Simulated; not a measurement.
# Relaxation around Ca on the Ga site in GaP

Ca on the Ga site in GaP, a crystal with space group F4̄3m: charge state +1, in a supercell of 54 atoms whose total spin moment was set to 2 μB. The atoms were relaxed with r²SCAN.

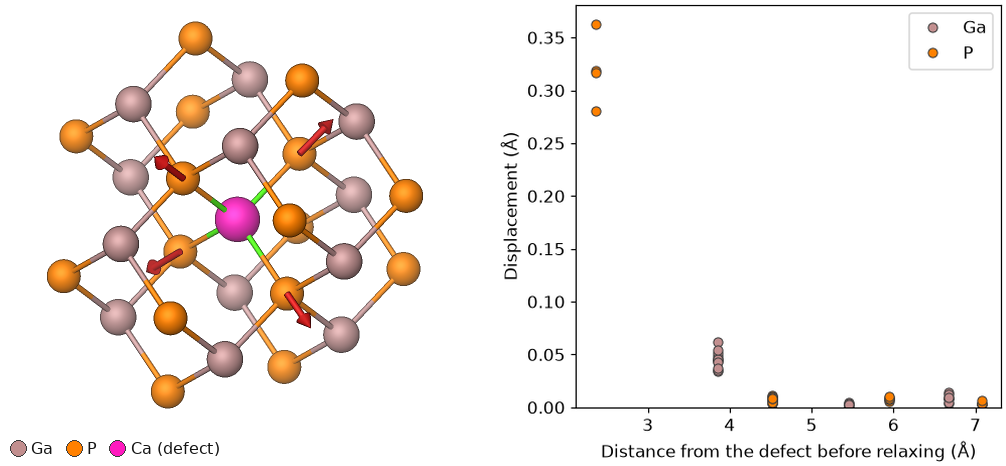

Left: the surroundings of the defect before relaxing, with arrows 4 times as long as the displacements. Right: how far each other atom moves.

The nearest neighbours of the Ca atom are four P. Their distance from it grows from 2.36 to 2.68 Å on average. The largest displacement of another atom is 0.36 Å; beyond 5.8 Å, half the shortest distance between a defect and its periodic image, no atom moves by more than 0.02 Å.

Cost of the run (relaxation of atoms, r2SCAN, spin-polarised, CaGa26P27, 54 atoms, charge +1, k-mesh 2×2×2, cutoff 500 eV): 25 min of wall time on 4 threads of Arm Neoverse V1, shared host.
